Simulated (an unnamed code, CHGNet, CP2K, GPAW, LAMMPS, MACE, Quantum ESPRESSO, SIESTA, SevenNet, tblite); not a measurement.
**SIESTA runs on water on Al(100) at 300 K (96 atoms)**

Aim: run water on Al(100) at 300 K (96 atoms) in SIESTA and see how near its forces come to a plane-wave reference.

Program: SIESTA 5.4.2. Level of theory: the method is named at each step. Results are calculated unless marked as measured.

### 1. Starting point

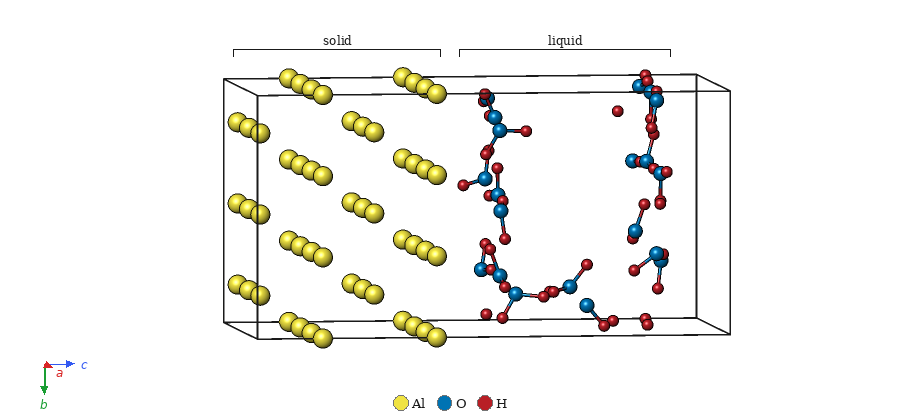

Start, viewed from the side, with the c axis across the page; aluminium yellow, oxygen blue, hydrogen red. Bonds to atoms that aren't drawn are left out. Some periodic images of atoms are drawn too.

The cell holds 96 atoms: 36 Al, 20 O and 40 H. Cell: a = 8.591 Å, b = 8.591 Å, c = 16.805 Å, α = 90.0°, β = 90.0°, γ = 90.0°. It derives from Al (Al(100), 4 layers of 3 x 3 atoms, a = 4.05 A). 20 H2O placed at random, at 0.997 g/cm³, on a fixed slab of Al(100), 4 layers of 3 x 3 atoms, a = 4.05 Å, filling the gap to the slab's periodic image; overlaps pushed apart, then 10 ps at 400 K with 12-6 metals of Heinz, Vaia, Farmer and Naik (J. Phys. Chem. C 112, 17281 (2008)); SPC/E water (Berendsen, Grigera and Straatsma, J. Phys. Chem. 91, 6269 (1987)). Snapshot after 20 ps at 300 K and fixed volume. Regions: solid, 36 atoms (36 Al); liquid, 60 atoms (20 O and 40 H). The structure's axis is c.

The yardstick, on the same geometry:

* method: Kohn-Sham DFT, PBE, SSSP efficiency 1.3.0 pseudopotentials, plane waves (Quantum ESPRESSO 7.5); sssp-pbe-1.3.0-efficiency, cutoffs 60/480 Ry, Γ point
* r.m.s. force component: 0.534 eV/Å
* longest force: 1.731 eV/Å
* pressure: -0.459 GPa
* time: 4.1 min on 4 MPI ranks of Arm Neoverse V2, shared host
* CPU time: 17 min

### 2. PBE, DZP, shift 0.01 Ry, mesh 500 Ry

Method: Kohn-Sham DFT, PBE, PseudoDojo 0.4.1 norm-conserving pseudopotentials (converted to PSML), numerical atomic orbitals (DZP), diagonalisation.

The .psml files are PseudoDojo norm-conserving potentials that we converted to this format, checked against plane waves on the same files for H, C, O, Si, Ge and Ca alone.

input.fdf

```
SystemLabel cell
NumberOfAtoms 96
NumberOfSpecies 3
%block ChemicalSpeciesLabel
  1 13 Al
  2 8 O
  3 1 H
%endblock ChemicalSpeciesLabel
LatticeConstant 1.0 Ang
%block LatticeVectors
  8.59135 0.00000 0.00000
  0.00000 8.59135 0.00000
  0.00000 0.00000 16.80510
%endblock LatticeVectors
PAO.BasisSize DZP
PAO.EnergyShift 0.01 Ry
XC.Functional GGA
XC.Authors PBE
MeshCutoff 500 Ry
%block kgrid_Monkhorst_Pack
  1 0 0 0.0
  0 1 0 0.0
  0 0 1 0.0
%endblock kgrid_Monkhorst_Pack
SolutionMethod diagon
OccupationFunction FD
ElectronicTemperature 580 K
SCF.Mixer.Method Pulay
SCF.Mixer.Weight 0.05
SCF.Mixer.History 8
SCF.Mix Hamiltonian
MaxSCFIterations 300
SCF.DM.Tolerance 1e-04
SCF.H.Tolerance 1.0e-3 eV
WriteForces T
Write.HirshfeldPop T
Write.VoronoiPop T
Write.DM F
Write.H F
XML.Write F
AtomicCoordinatesFormat Fractional
%block AtomicCoordinatesAndAtomicSpecies
  0.16667 0.16667 0.00000 1
  0.50000 0.16667 0.00000 1
  0.83334 0.16667 0.00000 1
  0.16667 0.50000 0.00000 1
  0.50000 0.50000 0.00000 1
  0.83334 0.50000 0.00000 1
  0.16667 0.83334 0.00000 1
  0.50000 0.83334 0.00000 1
  0.83334 0.83334 0.00000 1
  0.00000 0.00000 0.12050 1
  0.33334 0.00000 0.12050 1
  0.66667 0.00000 0.12050 1
  0.00000 0.33334 0.12050 1
  0.33334 0.33334 0.12050 1
  0.66667 0.33334 0.12050 1
  0.00000 0.66667 0.12050 1
  0.33334 0.66667 0.12050 1
  0.66667 0.66667 0.12050 1
  0.16667 0.16667 0.24100 1
  0.50000 0.16667 0.24100 1
  0.83334 0.16667 0.24100 1
  0.16667 0.50000 0.24100 1
  0.50000 0.50000 0.24100 1
  0.83334 0.50000 0.24100 1
  0.16667 0.83334 0.24100 1
  0.50000 0.83334 0.24100 1
  0.83334 0.83334 0.24100 1
  0.00000 0.00000 0.36150 1
  0.33334 0.00000 0.36150 1
  0.66667 0.00000 0.36150 1
  0.00000 0.33334 0.36150 1
  0.33334 0.33334 0.36150 1
  0.66667 0.33334 0.36150 1
  0.00000 0.66667 0.36150 1
  0.33334 0.66667 0.36150 1
  0.66667 0.66667 0.36150 1
  0.65277 0.02541 0.83906 2
  0.76845 0.01505 0.84297 3
  0.62351 0.13797 0.84140 3
  0.35035 0.33040 0.85162 2
  0.32863 0.22072 0.86815 3
  0.46362 0.35326 0.85876 3
  0.13334 0.41116 0.52572 2
  0.05392 0.44247 0.48526 3
  0.13051 0.29567 0.53298 3
  0.75386 0.50029 0.51452 2
  0.64464 0.46720 0.52623 3
  0.76371 0.61519 0.52260 3
  0.50599 0.78413 0.53022 2
  0.50526 0.67488 0.50970 3
  0.61567 0.82268 0.53308 3
  0.68990 0.35744 0.85719 2
  0.80508 0.34311 0.86161 3
  0.66468 0.47105 0.85817 3
  0.26792 0.62238 0.83352 2
  0.27304 0.51220 0.85253 3
[... 36 atom lines left out ...]
  0.51031 0.69665 0.85865 3
  0.15308 0.07909 0.52899 2
  0.03846 0.09930 0.52949 3
  0.17221 0.96449 0.52541 3
%endblock AtomicCoordinatesAndAtomicSpecies
```

Launch:

```
$ OMP_NUM_THREADS=1 mpirun -np 2 siesta < input.fdf > output.txt
```

The program printed:

```text
Version         : 5.4.2
reinit: System Name:
reinit: System Label: cell
initatom: Reading input for the pseudopotentials and atomic orbitals ----------
Species number:   1 Atomic number:   13 Label: Al
Species number:   2 Atomic number:    8 Label: O
Species number:   3 Atomic number:    1 Label: H
Ground state valence configuration (from tables):   3s02  3p01  3d00  4f00
Ground state valence configuration (from tables):   2s02  2p04  3d00  4f00
Ground state valence configuration (from tables):   1s01  2p00  3d00  4f00
---- Processing specs for species: Al
GGA--PBE XC_GGA_X_PBE--XC_GGA_C_PBE pb
---- Processing specs for species: O
GGA--PBE XC_GGA_X_PBE--XC_GGA_C_PBE pb
---- Processing specs for species: H
GGA--PBE XC_GGA_X_PBE--XC_GGA_C_PBE pb
Al pseudopotential only contains V_ls up to l=2 -- lmxkb reset.
O pseudopotential only contains V_ls up to l=2 -- lmxkb reset.
H pseudopotential only contains V_ls up to l=1 -- lmxkb reset.
Using PAO.SplitTailNorm
%block ChemicalSpeciesLabel
    1   13 Al                      # Species index, atomic number, species label
    2    8 O                       # Species index, atomic number, species label
    3    1 H                       # Species index, atomic number, species label
%endblock ChemicalSpeciesLabel
%block PAO.Basis                 # Define Basis set
Al                    2                    # Species label, number of l-shells
 n=3   0   2                         # n, l, Nzeta
   6.130      4.449
   1.000      1.000
 n=3   1   2 P   1                   # n, l, Nzeta, Polarization, NzetaPol
   7.969      5.883
   1.000      1.000
O                     2                    # Species label, number of l-shells
 n=2   0   2                         # n, l, Nzeta
   3.532      2.299
   1.000      1.000
 n=2   1   2 P   1                   # n, l, Nzeta, Polarization, NzetaPol
   4.300      2.782
   1.000      1.000
H                     1                    # Species label, number of l-shells
 n=1   0   2 P   1                   # n, l, Nzeta, Polarization, NzetaPol
   5.233      3.529
   1.000      1.000
%endblock PAO.Basis
coor:   Atomic-coordinates input format  =     Fractional
siesta: System type = bulk
initatomlists: Number of atoms, orbitals, and projectors:     96   928  1108
siesta: ******************** Simulation parameters ****************************
Total number of electrons:   268.000000
Total ionic charge:   268.000000
 Kpoints in:            1 . Kpoints trimmed:            1
siesta: k-grid: Number of k-points = 1
siesta: k-points from Monkhorst-Pack grid
siesta: k-cutoff (effective) =     4.296 Ang
siesta: k-point supercell and displacements
siesta: k-grid:     1     0     0      0.000
siesta: k-grid:     0     1     0      0.000
siesta: k-grid:     0     0     1      0.000
                     ====================================
                        Single-point calculation
                     ====================================
outcell: Unit cell vectors (Ang):
        8.591350    0.000000    0.000000
        0.000000    8.591350    0.000000
        0.000000    0.000000   16.805100
outcell: Cell vector modules (Ang)   :    8.591350    8.591350   16.805100
outcell: Cell angles (23,13,12) (deg):     90.0000     90.0000     90.0000
outcell: Cell volume (Ang**3)        :   1240.4062
Gamma-point calculation with interaction between periodic images
Gamma-point calculation with interaction between periodic images
Some features might not work optimally:
Some features might not work optimally:
e.g. DM initialization from atomic data
e.g. DM initialization from atomic data
new_DM -- step:     1
Initializing Density Matrix...
Attempting to read DM from file... Failed...
DM filled with atomic data:
InitMesh: MESH = 120 x 120 x 240 = 3456000
InitMesh: Mesh cutoff (required, used) =   500.000   539.190 Ry
stepf: Fermi-Dirac step function
        iscf     Eharris(eV)        E_KS(eV)     FreeEng(eV)     dDmax    Ef(eV) dHmax(eV)
   scf:    1   -11742.546422   -11847.088875   -11847.320577  1.538448 -4.533168  9.433991
   scf:    2   -11880.669111   -11869.725015   -11870.006200  0.068697 -4.290400  4.360158
   scf:    3   -11876.600837   -11873.897999   -11874.189013  0.024074 -4.191555  4.695014
   scf:    4   -11879.490695   -11876.850436   -11877.157032  0.022891 -4.155808  3.128921
   scf:    5   -11881.591208   -11880.522195   -11880.935325  0.065723 -4.011611  0.579388
   scf:    6   -11880.374355   -11880.558241   -11880.957294  0.011929 -3.988148  0.539995
[...]
scf:   18   -11880.655535   -11880.655582   -11881.078061  0.000129 -3.982003  0.001538
   scf:   19   -11880.655533   -11880.655557   -11881.078062  0.000038 -3.981955  0.001518
   scf:   20   -11880.655414   -11880.655486   -11881.078063  0.000077 -3.981834  0.000577
SCF Convergence by DM+H criterion
max |DM_out - DM_in|         :     0.0000773099
max |H_out - H_in|      (eV) :     0.0005774942
SCF cycle converged after 20 iterations
Using DM_out to compute the final energy and forces
siesta: E_KS(eV) =           -11880.6555
siesta: E_KS - E_eggbox =    -11880.6555
siesta: Atomic forces (eV/Ang):
     1   -0.085959   -0.038127    1.215082
     2    0.017070   -0.181772    1.343451
     3    0.153091   -0.252485    1.284875
     4    0.010939    0.047675    1.351625
     5   -0.092398   -0.058256    1.421794
     6    0.050832    0.189026    1.431086
[...]
94   -0.088104    0.472132    0.372267
    95    0.469946   -0.278610   -0.345513
    96   -0.634981   -0.036679    0.071142
----------------------------------------
   Tot   -0.003051    0.004758    0.008451
----------------------------------------
   Max    1.598939
   Res    0.466025    sqrt( Sum f_i^2 / 3N )
----------------------------------------
   Max    1.598939    constrained
Stress tensor Voigt[x,y,z,yz,xz,xy] (kbar):        4.57        4.55       11.54       -4.57       -1.08       -3.02
(Free)E + p*V (eV/cell)   -11886.4090
Target enthalpy (eV/cell)   -11881.0781
siesta: Program's energy decomposition (eV):
siesta: Ebs     =     -3241.222614
siesta: Eions   =     19543.848720
siesta: Ena     =      4989.703668
siesta: Ekin    =      7462.437890
siesta: Enl     =     -1146.760476
siesta: DEna    =        40.824752
siesta: DUscf   =        14.717712
siesta: Ex      =     -3374.071296
siesta: Ec      =      -323.659015
siesta: Exc     =     -3697.730311
siesta: Eharris =    -11880.655414
siesta: Etot    =    -11880.655486
siesta: FreeEng =    -11881.078063
siesta: Final energy (eV):
siesta:  Band Struct. =   -3241.222614
siesta:       Kinetic =    7462.437890
siesta:       Hartree =    5901.712197
siesta:         Exch. =   -3374.071296
siesta:         Corr. =    -323.659015
siesta:   Exch.-corr. =   -3697.730311
siesta:  Ion-electron =  -18434.704589
siesta:       Ion-ion =   -3112.370672
siesta:         Total =  -11880.655486
siesta:         Fermi =      -3.981834
siesta: Stress tensor (static) (eV/Ang**3):
siesta:     0.002851   -0.001885   -0.000672
siesta:    -0.001885    0.002837   -0.002855
siesta:    -0.000672   -0.002855    0.007205
siesta: Cell volume =       1240.406191 Ang**3
siesta: Pressure (static):
siesta:                Solid            Molecule  Units
siesta:          -0.00004681          0.00026968  Ry/Bohr**3
siesta:          -0.00429772          0.02476047  eV/Ang**3
siesta:          -6.88571154         39.67065436  kBar
    Orbital volume contribution        =          56.707900 eV
    (Free)E + p_basis*V_orbitals       =      -11824.370163 eV
    (Free)Eharris+ p_basis*V_orbitals  =      -11824.370091 eV
Hirshfeld Atomic Populations:
Atom #   charge [q] valence [e]  Species
     1     0.000716    2.999284  Al
     2    -0.004976    3.004976  Al
     3     0.014475    2.985525  Al
     4     0.017473    2.982527  Al
     5     0.000570    2.999430  Al
     6    -0.004270    3.004270  Al
[...]
37    -0.181303    6.181303  O
    38     0.075305    0.924695  H
    39     0.097761    0.902239  H
    40    -0.165892    6.165892  O
    41     0.066129    0.933871  H
    42     0.091885    0.908115  H
    43    -0.184207    6.184207  O
    44     0.062389    0.937611  H
    45     0.092256    0.907744  H
    46    -0.212209    6.212209  O
[...]
49    -0.189838    6.189838  O
[...]
52    -0.167401    6.167401  O
[...]
--------------------
 Total    -0.000005
Voronoi Atomic Populations:
Atom #   charge [q] valence [e]  Species
[...]
34    -0.000934    3.000934  Al
    35     0.008910    2.991090  Al
    36     0.017925    2.982075  Al
[...]
88    -0.124386    6.124386  O
[...]
91    -0.162482    6.162482  O
[...]
93     0.102274    0.897726  H
    94    -0.191049    6.191049  O
    95     0.066669    0.933331  H
    96     0.080179    0.919821  H
--------------------
 Total    -0.000005
```

Hardware: 2 MPI ranks of Arm Neoverse V2, shared host.

Banners, paths, timers and routine set-up lines are dropped from the logs unmarked, and long logs keep their key lines alone; longer cuts are marked.

Compared with the plane-wave run:

```yaml
r_m_s_force_component: 0.466 eV/Å
r_m_s_difference_of_force_components: 160.7 meV/Å
longest_difference_of_force_vectors: 471.9 meV/Å
force_difference_over_r_m_s_force: 30.1 %
slope_of_forces_against_the_reference_s: 0.8355
correlation_of_force_components: 0.9574
pressure: -0.6886 GPa
pressure_difference: -0.2296 GPa
```

This run lies far from the reference in forces at the same functional.

Length of the force difference by element (eV/Å):

| element | atoms | mean | most |
| --- | --- | --- | --- |
| Al | 36 | 0.047 | 0.10 |
| H | 40 | 0.32 | 0.43 |
| O | 20 | 0.39 | 0.47 |

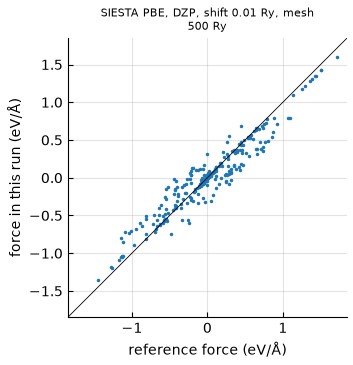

Force components against those of the reference; the line marks equality.

The surroundings of Al8, picked at random, nearest first, numbered as they follow in the input and with coordinates relative to it.

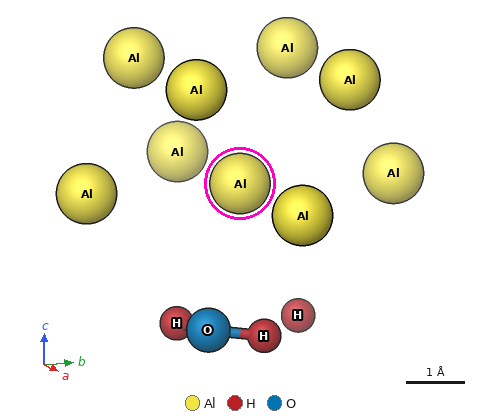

The atoms of the table, within 3.0 Å (arrows a, b, c point along x, y, z); some may hide others; the central atom is ringed.

| atom | x | y | z | distance (Å) | bonds | Hirshfeld charge (e) | Fx | Fy | Fz (eV/Å) |
| --- | --- | --- | --- | --- | --- | --- | --- | --- | --- |
| Al8 | 0.00 | 0.00 | 0.00 | 0.00 | 0 | 0.02 | -0.19 | 0.09 | 1.31 |
| H93 | 0.09 | -1.17 | -2.38 | 2.65 | 1 | 0.10 | 0.37 | 0.37 | -0.27 |
| O91 | 1.07 | -0.98 | -2.31 | 2.73 | 2 | -0.17 | -0.28 | -0.34 | -0.24 |
| H92 | 1.23 | 0.00 | -2.45 | 2.74 | 1 | 0.08 | -0.81 | -0.05 | -0.31 |
| Al11 | -1.43 | 1.43 | 2.03 | 2.86 | 0 | -0.01 | 0.11 | -0.07 | -0.54 |
| Al7 | -2.86 | 0.00 | 0.00 | 2.86 | 0 | 0.00 | 0.09 | -0.06 | 0.80 |
| Al2 | 0.00 | 2.86 | 0.00 | 2.86 | 0 | -0.01 | 0.02 | -0.18 | 1.34 |
| Al17 | -1.43 | -1.43 | 2.03 | 2.86 | 0 | -0.01 | -0.01 | 0.02 | -0.57 |
| Al12 | 1.43 | 1.43 | 2.03 | 2.86 | 0 | -0.01 | -0.12 | 0.03 | -0.54 |
| Al18 | 1.43 | -1.43 | 2.03 | 2.86 | 0 | -0.01 | 0.01 | -0.01 | -0.56 |
| Al5 | 0.00 | -2.86 | 0.00 | 2.86 | 0 | 0.00 | -0.09 | -0.06 | 1.42 |
| Al9 | 2.86 | 0.00 | 0.00 | 2.86 | 0 | 0.00 | 0.29 | 0.00 | 1.18 |
| H59 | -0.67 | 1.40 | -2.55 | 2.98 | 1 | 0.09 | -0.72 | -0.09 | -0.40 |

Forces lie 30 % from the reference's.

### 3. PBE, SZ, shift 0.01 Ry, mesh 500 Ry

Method: Kohn-Sham DFT, PBE, PseudoDojo 0.4.1 norm-conserving pseudopotentials (converted to PSML), numerical atomic orbitals (SZ), diagonalisation.

input.fdf, as its differences from that of step 2:

```diff
@@ -14,3 +14,3 @@
 %endblock LatticeVectors
-PAO.BasisSize DZP
+PAO.BasisSize SZ
 PAO.EnergyShift 0.01 Ry
```

Launch:

```
$ OMP_NUM_THREADS=1 siesta < input.fdf > output.txt
```

The program printed:

```text
Version         : 5.4.2
reinit: System Name:
reinit: System Label: cell
initatom: Reading input for the pseudopotentials and atomic orbitals ----------
Species number:   1 Atomic number:   13 Label: Al
Species number:   2 Atomic number:    8 Label: O
Species number:   3 Atomic number:    1 Label: H
Ground state valence configuration (from tables):   3s02  3p01  3d00  4f00
Ground state valence configuration (from tables):   2s02  2p04  3d00  4f00
Ground state valence configuration (from tables):   1s01  2p00  3d00  4f00
---- Processing specs for species: Al
[... lines left out ...]
        iscf     Eharris(eV)        E_KS(eV)     FreeEng(eV)     dDmax    Ef(eV) dHmax(eV)
[... lines left out ...]
SCF Convergence by DM+H criterion
[... lines left out ...]
SCF cycle converged after 20 iterations
[... lines left out ...]
   Max    4.713262
[... lines left out ...]
   Max    4.713262    constrained
Stress tensor Voigt[x,y,z,yz,xz,xy] (kbar):     -118.17     -115.50      -91.45        7.58       -3.39        2.93
[... lines left out ...]
siesta: FreeEng =    -11797.703883
[... lines left out ...]
siesta:         Fermi =      -3.560114
[... lines left out ...]
siesta:     0.001826   -0.072092    0.004734
siesta:    -0.002113    0.004734   -0.057079
siesta: Cell volume =       1240.406191 Ang**3
siesta: Pressure (static):
siesta:                Solid            Molecule  Units
siesta:           0.00073671          0.00071119  Ry/Bohr**3
siesta:           0.06764194          0.06529827  eV/Ang**3
siesta:         108.37433476        104.61936677  kBar
    Orbital volume contribution        =          26.897979 eV
    (Free)E + p_basis*V_orbitals       =      -11770.805904 eV
    (Free)Eharris+ p_basis*V_orbitals  =      -11770.805905 eV
Hirshfeld Atomic Populations:
Atom #   charge [q] valence [e]  Species
     1    -0.003483    3.003483  Al
     2    -0.016762    3.016762  Al
     3     0.010123    2.989877  Al
[...]
37    -0.232641    6.232641  O
    38     0.104055    0.895945  H
    39     0.126165    0.873835  H
    40    -0.215225    6.215225  O
    41     0.095791    0.904209  H
[...]
43    -0.232785    6.232785  O
[...]
--------------------
 Total    -0.000009
Voronoi Atomic Populations:
Atom #   charge [q] valence [e]  Species
[...]
35     0.026690    2.973310  Al
    36     0.029917    2.970083  Al
[...]
91    -0.293469    6.293469  O
[...]
94    -0.324841    6.324841  O
    95     0.132409    0.867591  H
    96     0.147354    0.852646  H
--------------------
 Total    -0.000009
```

Against the reference:

```yaml
r_m_s_force_component: 1.941 eV/Å
r_m_s_difference_of_force_components: 2210 meV/Å
longest_difference_of_force_vectors: 5497 meV/Å
force_difference_over_r_m_s_force: 413.9 %
slope_of_forces_against_the_reference_s: -1.46
correlation_of_force_components: -0.4018
pressure: 10.84 GPa
pressure_difference: 11.3 GPa
```

This is a coarse setting, run to see what it loses.

Against the first run (30 %), the force difference from the reference is 414 %, with 264 basis functions against 928: the smaller basis costs accuracy.

(Part 1 of 2 ends here.)

[Also dropped from logs without a mark: logging warnings of Python, and SIESTA's first energy breakdown and zero terms.]

[Logs are printed without paths, hosts, clocks, repeated set-up lines and the standing remarks that a program may print on its own settings, such as how far it seeks lower states.]

[Hosts, paths, dates, database ids (printed as entryN), source tags and the programs' standing remarks are cut or masked in the printed files.]
